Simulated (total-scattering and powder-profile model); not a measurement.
# Ripples and resolution in the pair distribution function of V₂CdO₄

V₂CdO₄, cubic, space group Fd3̄m (No. 227); a = 8.695 Å. G(r) was computed from the structure for X-rays, with the data cut at Q = 12 and 30 Å⁻¹.

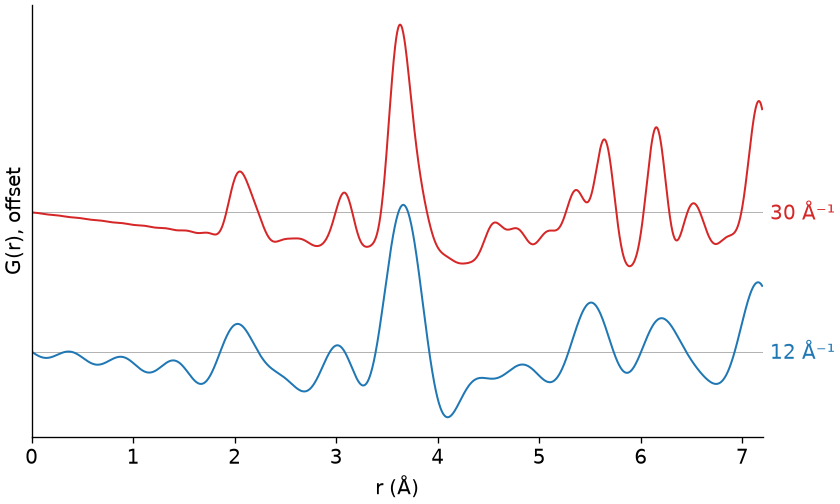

Two distances can be told apart only if they differ by about π/Q_max, which is 0.26 Å at 12 Å⁻¹ and 0.10 Å at 30 Å⁻¹. Thermal motion sets another limit: the pairs at the first distance alone give a peak about 0.17 Å wide, however far the data go. The cut also leaves ripples around every peak, with a period of about 2π/Q_max, 0.52 Å in the lowest curve. They are no distances, though they look like small peaks.
